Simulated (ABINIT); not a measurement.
**TlBr (Pm-3m): G0W0 in ABINIT against the bands in the screening**

Wanted: the cheapest bands in the screening that holds the gap of TlBr (Pm-3m).

Main program and level: ABINIT 10.8.3; PBE and many-body steps on it, plane waves.

## (1) Starting point

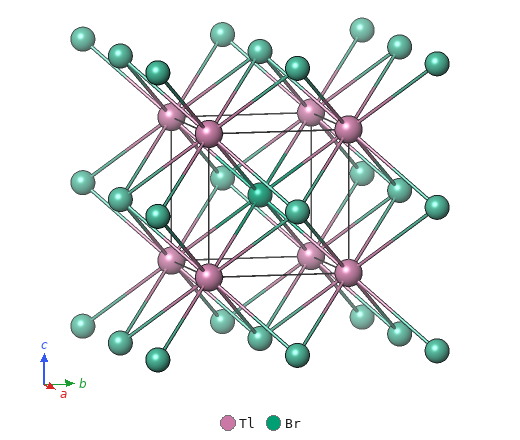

The cell as given, slightly off an axis (thallium pink, bromine teal). Some periodic images of atoms are drawn too.

The cell and positions come from the Crystallography Open Database and are kept as given unless a step says otherwise. Spin-orbit coupling is left out unless a step names it.

## (2) Screening, 4×4×4 mesh, 18 bands, screening to 195.9 eV

This step: ABINIT 10.8.3; RPA screening on PBE, plane waves, norm-conserving pseudopotentials.

The RPA dielectric matrix is built and inverted for each q.

Input file run.abi:

```
acell 3*1.0 Angstrom
rprim 
  3.980000000000 0.000000000000 0.000000000000
  0.000000000000 3.980000000000 0.000000000000
  0.000000000000 0.000000000000 3.980000000000
ntypat 2
znucl 81 35
natom 2
typat 1 2
xred 
  0.000000000000 0.000000000000 0.000000000000
  0.500000000000 0.500000000000 0.500000000000
pp_dirpath "pseudos"
pseudos "Tl.upf, Br.upf"
ecut 27
ngkpt 4 4 4
nshiftk 1
shiftk 0 0 0
kptopt 1
chksymbreak 0
istwfk *1
occopt 1
irdwfk 1
optdriver 3
nband 18
ecuteps 7.2
inclvkb 2
awtr 1
symchi 1
indata_prefix "in"
outdata_prefix "out"
tmpdata_prefix "tmp"
```

Command:

```
$ OMP_NUM_THREADS=1 mpirun -n 4 abinit run.abi > log
```

What it wrote:

```text
.Version 10.8.3 of ABINIT. v10.8.2 released Aug 2026.

 Symmetries : space group Pm -3 m (#221); Bravais cP (primitive cubic)
[... echo of the input left out ...]
== DATASET  1 ==================================================================
-   mpi_nproc: 4, omp_nthreads: 1 (-1 if OMP is not activated)

--- !DatasetInfo
iteration_state: {dtset: 1, }
dimensions: {natom: 2, nkpt: 10, mband: 18, nsppol: 1, nspinor: 1, nspden: 1, mpw: 2897, }
cutoff_energies: {ecut:  27.0, pawecutdg:  -1.0, }
electrons: {nelect:   2.00000000E+01, charge:   0.00000000E+00, occopt:   1.00000000E+00, tsmear:   1.00000000E-02, }

 SCREENING: Calculation of the susceptibility and dielectric matrices

 Based on a program developped by R.W. Godby, V. Olevano, G. Onida, and L. Reining.
 Incorporated in ABINIT by V. Olevano, G.-M. Rignanese, and M. Torrent.
.Using double precision arithmetic ; gwpc =  8

[... cell and pseudopotentials left out ...]
--------------------------------------------------------------------------------

 ==== K-mesh for the wavefunctions ====
 Number of points in the irreducible wedge :    10
[... list of points left out ...]
 Together with 48 symmetry operations and time-reversal symmetry
 yields    64 points in the full Brillouin Zone.

 ==== Q-mesh for the screening function ====
 Number of points in the irreducible wedge :    10
[... list of points left out ...]
 Together with 48 symmetry operations and time-reversal symmetry
 yields    64 points in the full Brillouin Zone.

 setmesh: FFT mesh size selected  =    27x   27x   27
          total number of points  =        19683

 vcoul_init : cutoff-mode = AUXILIARY_FUNCTION
 q-points for optical limit:   1
     1)      0.000010    0.000020    0.000030

- screening: taking advantage of time-reversal symmetry
- Maximum band index for partially occupied states nbvw = 10
- Remaining bands to be divided among processors   nbcw = 8
- Number of bands treated by each node ~2

 Number of electrons calculated from density =   20.0000; Expected =   20.0000
 average of density, n =  0.047009
 r_s =    1.7189
 omega_plasma =   20.9145 [eV]

 calculating chi0 at frequencies [eV] :
  1    0.000000E+00    0.000000E+00
  2    0.000000E+00    2.091451E+01

--------------------------------------------------------------------------------
  q-point number  1        q = ( 0.000000, 0.000000, 0.000000) [r.l.u.]
--------------------------------------------------------------------------------
[... chi0 elements left out ...]
 For q-point:  0.000010 0.000020 0.000030
  dielectric constant =   6.4324
  dielectric constant without local fields =   7.3985

  Average fulfillment of the sum rule on Im[epsilon] for q-point    1 :     16.35  [%]
[... wings left out ...]
  q-point number  2        q = ( 0.250000, 0.000000, 0.000000) [r.l.u.]
--------------------------------------------------------------------------------
[... chi0 elements left out ...]
  Average fulfillment of the sum rule on Im[epsilon] for q-point    2 :     44.21  [%]

 [... 8 further q-points ...]
```

Wall time 4.9 s (4 MPI ranks of AMD EPYC 7R13 (Zen 3), shared host); peak memory 0.56 GiB.

Numbers from this step:

- ε∞ with local fields, on this mesh, along the program's q direction: 6.432
- the same without local fields: 7.399
- plasma frequency: 20.91 eV
- plane waves in the screening matrix: 389

Local fields lower ε∞ by 13 %. On a Γ-centred mesh this coarse the value itself is usually too large, while a short band sum pulls it down.

## (3) 18 bands

This step: G0W0 on PBE, plane waves, norm-conserving pseudopotentials.

Changes to run.abi since step 2:

```diff
@@ -23,8 +23,17 @@
 irdwfk 1
-optdriver 3
-nband 18
+optdriver 4
+nband 153
+gwcalctyp 0
+ecutsigx 27
+symsigma 1
+nkptgw 2
+kptgw 
+  0.5000000000 0.0000000000 0.0000000000
+  0.0000000000 0.0000000000 0.0000000000
+bdgw 
+  8 13
+  8 12
 ecuteps 7.2
-inclvkb 2
-awtr 1
-symchi 1
+irdscr 1
+ppmodel 1
 indata_prefix "in"
```

What it wrote:

```text
.Version 10.8.3 of ABINIT. v10.8.2 released Aug 2026.

 Symmetries : space group Pm -3 m (#221); Bravais cP (primitive cubic)
[... echo of the input left out ...]
== DATASET  1 ==================================================================
-   mpi_nproc: 4, omp_nthreads: 1 (-1 if OMP is not activated)

--- !DatasetInfo
iteration_state: {dtset: 1, }
dimensions: {natom: 2, nkpt: 10, mband: 153, nsppol: 1, nspinor: 1, nspden: 1, mpw: 2897, }
cutoff_energies: {ecut:  27.0, pawecutdg:  -1.0, }
electrons: {nelect:   2.00000000E+01, charge:   0.00000000E+00, occopt:   1.00000000E+00, tsmear:   1.00000000E-02, }

 SIGMA: Calculation of the GW corrections

 Based on a program developped by R.W. Godby, V. Olevano, G. Onida, and L. Reining.
 Incorporated in ABINIT by V. Olevano, G.-M. Rignanese, and M. Torrent.
.Using double precision arithmetic ; gwpc =  8

[... cell and pseudopotentials left out ...]
--------------------------------------------------------------------------------

 ==== K-mesh for the wavefunctions ====
 Number of points in the irreducible wedge :    10
[... list of points left out ...]
 Together with 48 symmetry operations and time-reversal symmetry
 yields    64 points in the full Brillouin Zone.

 ==== Q-mesh for screening function ====
 Number of points in the irreducible wedge :    10
[... list of points left out ...]
 Together with 48 symmetry operations and time-reversal symmetry
 yields    64 points in the full Brillouin Zone.

 vcoul_init : cutoff-mode = AUXILIARY_FUNCTION
 q-points for optical limit:   1
     1)      0.000010    0.000020    0.000030
 setmesh: FFT mesh size selected  =    36x   36x   36
          total number of points  =        46656

 Number of electrons calculated from density =   20.0000; Expected =   20.0000
 average of density, n =  0.047009
 r_s =    1.7189
 omega_plasma =   20.9145 [eV]

 === KS Band Gaps ===
  >>>> For spin  1
   Minimum direct gap =   1.8632 [eV], located at k-point      :   0.5000  0.0000  0.0000
   Fundamental gap    =   1.8632 [eV], Top of valence bands at :   0.5000  0.0000  0.0000
                                       Bottom of conduction at :   0.5000  0.0000  0.0000
 SIGMA fundamental parameters:
 PLASMON POLE MODEL  1
 number of plane-waves for SigmaX                 2897
 number of plane-waves for SigmaC and W            389
 number of plane-waves for wavefunctions          2897
 number of bands                                   153
 number of independent spin polarizations            1
 number of spinorial components                      1
 number of k-points in IBZ                          10
 number of q-points in IBZ                          10
 number of symmetry operations                      48
 number of k-points in BZ                           64
 number of q-points in BZ                           64
 number of frequencies for dSigma/dE                 9
 frequency step for dSigma/dE [eV]                0.25
 number of omega for Sigma on real axis              0
 max omega for Sigma on real axis  [eV]           0.00
 zcut for avoiding poles [eV]                     0.10

 EPSILON^-1 parameters (SCR file):
 dimension of the eps^-1 matrix on file            389
 dimension of the eps^-1 matrix used               389
 number of plane-waves for wavefunctions          2897
 number of bands                                    18
 number of q-points in IBZ                          10
 number of frequencies                               2
 number of real frequencies                          1
 number of imag frequencies                          1

 matrix elements of self-energy operator (all in [eV])

 Perturbative Calculation

--- !SelfEnergy_ee
iteration_state: {dtset: 1, }
kpoint     : [   0.500,    0.000,    0.000, ]
spin       : 1
KS_gap     :    1.863
QP_gap     :    2.693
Delta_QP_KS:    0.830
data: !SigmaeeData |
     Band     E0 <VxcDFT>   SigX SigC(E0)      Z dSigC/dE  Sig(E)    E-E0       E
        8   1.391 -13.039 -16.517   3.015   0.764  -0.309 -13.392  -0.353   1.038
        9   1.391 -13.039 -16.517   3.015   0.764  -0.309 -13.392  -0.353   1.038
       10   2.190 -13.337 -15.807   1.965   0.784  -0.276 -13.733  -0.396   1.794
       11   4.053  -8.631  -5.809  -2.292   0.819  -0.221  -8.196   0.434   4.488
       12   7.964  -9.444  -5.852  -2.824   0.808  -0.238  -8.824   0.620   8.584
       13   7.964  -9.444  -5.852  -2.824   0.808  -0.238  -8.824   0.620   8.584

--- !SelfEnergy_ee
iteration_state: {dtset: 1, }
kpoint     : [   0.000,    0.000,    0.000, ]
spin       : 1
KS_gap     :    8.318
QP_gap     :    9.640
Delta_QP_KS:    1.322
data: !SigmaeeData |
     Band     E0 <VxcDFT>   SigX SigC(E0)      Z dSigC/dE  Sig(E)    E-E0       E
        8   0.893 -12.379 -16.109   3.119   0.760  -0.316 -12.843  -0.464   0.429
        9   0.893 -12.379 -16.109   3.119   0.760  -0.316 -12.843  -0.464   0.429
       10   0.893 -12.379 -16.109   3.119   0.760  -0.316 -12.843  -0.464   0.429
       11   9.211  -8.096  -3.650  -3.388   0.812  -0.232  -7.237   0.858  10.069
       12   9.211  -8.096  -3.650  -3.388   0.812  -0.232  -7.237   0.858  10.069

== END DATASET(S) ==============================================================
================================================================================

 -outvars: echo values of variables after computation  --------
           etotal      0.0000000000E+00
            nband         153
             nkpt          10
          spgroup         221
 [... the other variables as echoed above ...]

 Calculation completed.
```

Run time: 40 s. Hardware: 4 MPI ranks; peak memory 1.3 GiB; 2.7 min of CPU time.

This step gave:

```
G0W0 gap on the points computed              : 2.694 eV
starting gap on the mesh                     : 1.863 eV
k of the valence top                         : 0.5, 0, 0
k of the conduction bottom                   : 0.5, 0, 0
Z at the valence top                         : 0.784
Z at the conduction bottom                   : 0.819
least direct G0W0 gap on the computed points : 2.694 eV
```

## (4) Screening, 4×4×4 mesh, 42 bands, screening to 195.9 eV

This step: RPA screening on PBE, plane waves, norm-conserving pseudopotentials.

Changes to run.abi since step 3:

```diff
@@ -23,17 +23,8 @@
 irdwfk 1
-optdriver 4
-nband 153
-gwcalctyp 0
-ecutsigx 27
-symsigma 1
-nkptgw 2
-kptgw 
-  0.5000000000 0.0000000000 0.0000000000
-  0.0000000000 0.0000000000 0.0000000000
-bdgw 
-  8 13
-  8 12
+optdriver 3
+nband 42
 ecuteps 7.2
-irdscr 1
-ppmodel 1
+inclvkb 2
+awtr 1
+symchi 1
 indata_prefix "in"
```

What it wrote:

```text
.Version 10.8.3 of ABINIT. v10.8.2 released Aug 2026.

 Symmetries : space group Pm -3 m (#221); Bravais cP (primitive cubic)
[... echo of the input left out ...]
== DATASET  1 ==================================================================
-   mpi_nproc: 4, omp_nthreads: 1 (-1 if OMP is not activated)

--- !DatasetInfo
iteration_state: {dtset: 1, }
dimensions: {natom: 2, nkpt: 10, mband: 42, nsppol: 1, nspinor: 1, nspden: 1, mpw: 2897, }
cutoff_energies: {ecut:  27.0, pawecutdg:  -1.0, }
electrons: {nelect:   2.00000000E+01, charge:   0.00000000E+00, occopt:   1.00000000E+00, tsmear:   1.00000000E-02, }

 SCREENING: Calculation of the susceptibility and dielectric matrices

 Based on a program developped by R.W. Godby, V. Olevano, G. Onida, and L. Reining.
 Incorporated in ABINIT by V. Olevano, G.-M. Rignanese, and M. Torrent.
.Using double precision arithmetic ; gwpc =  8

[... cell and pseudopotentials left out ...]
--------------------------------------------------------------------------------

 ==== K-mesh for the wavefunctions ====
 Number of points in the irreducible wedge :    10
[... list of points left out ...]
 Together with 48 symmetry operations and time-reversal symmetry
 yields    64 points in the full Brillouin Zone.

 ==== Q-mesh for the screening function ====
 Number of points in the irreducible wedge :    10
[... list of points left out ...]
 Together with 48 symmetry operations and time-reversal symmetry
 yields    64 points in the full Brillouin Zone.

 setmesh: FFT mesh size selected  =    27x   27x   27
          total number of points  =        19683

 vcoul_init : cutoff-mode = AUXILIARY_FUNCTION
 q-points for optical limit:   1
     1)      0.000010    0.000020    0.000030

- screening: taking advantage of time-reversal symmetry
- Maximum band index for partially occupied states nbvw = 10
- Remaining bands to be divided among processors   nbcw = 32
- Number of bands treated by each node ~8

 Number of electrons calculated from density =   20.0000; Expected =   20.0000
 average of density, n =  0.047009
 r_s =    1.7189
 omega_plasma =   20.9145 [eV]

 calculating chi0 at frequencies [eV] :
  1    0.000000E+00    0.000000E+00
  2    0.000000E+00    2.091451E+01

--------------------------------------------------------------------------------
  q-point number  1        q = ( 0.000000, 0.000000, 0.000000) [r.l.u.]
--------------------------------------------------------------------------------
[... chi0 elements left out ...]
 For q-point:  0.000010 0.000020 0.000030
  dielectric constant =   6.5040
  dielectric constant without local fields =   7.6394

  Average fulfillment of the sum rule on Im[epsilon] for q-point    1 :     52.14  [%]
[... wings left out ...]
  q-point number  2        q = ( 0.250000, 0.000000, 0.000000) [r.l.u.]
--------------------------------------------------------------------------------
[... chi0 elements left out ...]
  Average fulfillment of the sum rule on Im[epsilon] for q-point    2 :     81.52  [%]

 [... 8 further q-points ...]
```

The job ended after 11 s (4 MPI ranks; peak memory 0.65 GiB).

This step gave:

| Property | Result |
| --- | --- |
| ε∞ with local fields, on this mesh, along the program's q direction | 6.504 |
| the same without local fields | 7.639 |
| plasma frequency | 20.91 eV |
| plane waves in the screening matrix | 389 |

## (5) 42 bands

The self-energy is evaluated for the states that the input lists, and the levels follow from it, in one-shot runs by the linearised quasiparticle equation.

This step: G0W0 on PBE, plane waves, norm-conserving pseudopotentials.

Changes to run.abi since step 4:

```diff
@@ -23,8 +23,17 @@
 irdwfk 1
-optdriver 3
-nband 42
+optdriver 4
+nband 153
+gwcalctyp 0
+ecutsigx 27
+symsigma 1
+nkptgw 2
+kptgw 
+  0.5000000000 0.0000000000 0.0000000000
+  0.0000000000 0.0000000000 0.0000000000
+bdgw 
+  8 13
+  8 12
 ecuteps 7.2
-inclvkb 2
-awtr 1
-symchi 1
+irdscr 1
+ppmodel 1
 indata_prefix "in"
```

What it wrote:

```text
.Version 10.8.3 of ABINIT. v10.8.2 released Aug 2026.

 Symmetries : space group Pm -3 m (#221); Bravais cP (primitive cubic)
[... echo of the input left out ...]
== DATASET  1 ==================================================================
-   mpi_nproc: 4, omp_nthreads: 1 (-1 if OMP is not activated)

--- !DatasetInfo
iteration_state: {dtset: 1, }
dimensions: {natom: 2, nkpt: 10, mband: 153, nsppol: 1, nspinor: 1, nspden: 1, mpw: 2897, }
cutoff_energies: {ecut:  27.0, pawecutdg:  -1.0, }
electrons: {nelect:   2.00000000E+01, charge:   0.00000000E+00, occopt:   1.00000000E+00, tsmear:   1.00000000E-02, }

 SIGMA: Calculation of the GW corrections

 Based on a program developped by R.W. Godby, V. Olevano, G. Onida, and L. Reining.
 Incorporated in ABINIT by V. Olevano, G.-M. Rignanese, and M. Torrent.
.Using double precision arithmetic ; gwpc =  8

[... cell and pseudopotentials left out ...]
--------------------------------------------------------------------------------

 ==== K-mesh for the wavefunctions ====
 Number of points in the irreducible wedge :    10
[... list of points left out ...]
 Together with 48 symmetry operations and time-reversal symmetry
 yields    64 points in the full Brillouin Zone.

 ==== Q-mesh for screening function ====
 Number of points in the irreducible wedge :    10
[... list of points left out ...]
 Together with 48 symmetry operations and time-reversal symmetry
 yields    64 points in the full Brillouin Zone.

 vcoul_init : cutoff-mode = AUXILIARY_FUNCTION
 q-points for optical limit:   1
     1)      0.000010    0.000020    0.000030
 setmesh: FFT mesh size selected  =    36x   36x   36
          total number of points  =        46656

 Number of electrons calculated from density =   20.0000; Expected =   20.0000
[...]
number of omega for Sigma on real axis              0
 max omega for Sigma on real axis  [eV]           0.00
 zcut for avoiding poles [eV]                     0.10

 EPSILON^-1 parameters (SCR file):
 dimension of the eps^-1 matrix on file            389
 dimension of the eps^-1 matrix used               389
 number of plane-waves for wavefunctions          2897
 number of bands                                    42
 number of q-points in IBZ                          10
 number of frequencies                               2
 number of real frequencies                          1
 number of imag frequencies                          1

 matrix elements of self-energy operator (all in [eV])

 Perturbative Calculation

--- !SelfEnergy_ee
iteration_state: {dtset: 1, }
kpoint     : [   0.500,    0.000,    0.000, ]
spin       : 1
KS_gap     :    1.863
QP_gap     :    2.717
Delta_QP_KS:    0.853
data: !SigmaeeData |
     Band     E0 <VxcDFT>   SigX SigC(E0)      Z dSigC/dE  Sig(E)    E-E0       E
        8   1.391 -13.039 -16.517   2.698   0.779  -0.284 -13.646  -0.607   0.785
        9   1.391 -13.039 -16.517   2.698   0.779  -0.284 -13.646  -0.607   0.785
       10   2.190 -13.337 -15.807   1.595   0.793  -0.261 -14.031  -0.694   1.496
[...]
--- !SelfEnergy_ee
iteration_state: {dtset: 1, }
kpoint     : [   0.000,    0.000,    0.000, ]
spin       : 1
KS_gap     :    8.318
QP_gap     :    9.564
Delta_QP_KS:    1.246
data: !SigmaeeData |
     Band     E0 <VxcDFT>   SigX SigC(E0)      Z dSigC/dE  Sig(E)    E-E0       E
[...]
11   9.211  -8.096  -3.650  -3.806   0.816  -0.226  -7.574   0.522   9.732
       12   9.211  -8.096  -3.650  -3.806   0.816  -0.226  -7.574   0.522   9.732

== END DATASET(S) ==============================================================
================================================================================

 -outvars: echo values of variables after computation  --------
           etotal      0.0000000000E+00
            nband         153
             nkpt          10
          spgroup         221
 [... the other variables as echoed above ...]

 Calculation completed.
```

Elapsed: 40 s, on 4 MPI ranks; peak memory 1.3 GiB; 2.6 min of CPU time.

Numbers from this step:

- G0W0 gap on the points computed: 2.717 eV
- starting gap on the mesh: 1.863 eV
- k of the valence top: 0.5, 0, 0
- k of the conduction bottom: 0.5, 0, 0
- Z at the valence top: 0.793
- Z at the conduction bottom: 0.823
- least direct G0W0 gap on the computed points: 2.717 eV

The gap on the mesh goes from 1.86 eV to 2.72 eV, a correction of +0.85 eV.

(Continued in part 2 of 2.)

[Paths, hosts, dates, memory and timing lines, banners, echoed tables and standing remarks are left out of the program output.]

[Logs are printed without paths, hosts, clocks, repeated set-up lines and the standing remarks that a program may print on its own settings, such as how far it seeks lower states.]

[Runs of the session that timed out or met a known fault of the program may be left out.]

[Hosts, paths, dates, database ids (printed as entryN), source tags and the programs' standing remarks are cut or masked in the printed files.]

[G0W0 gaps are taken among the corrected bands and points alone; a level outside them can change the order at an edge.]

[Where the unnamed code stands beside ABINIT at settings called matched, ABINIT's density can come from a denser mesh and the files from another edition; pairs whose starting gaps differed by over 0.03 eV were left out, so agreement reads better than it is.]
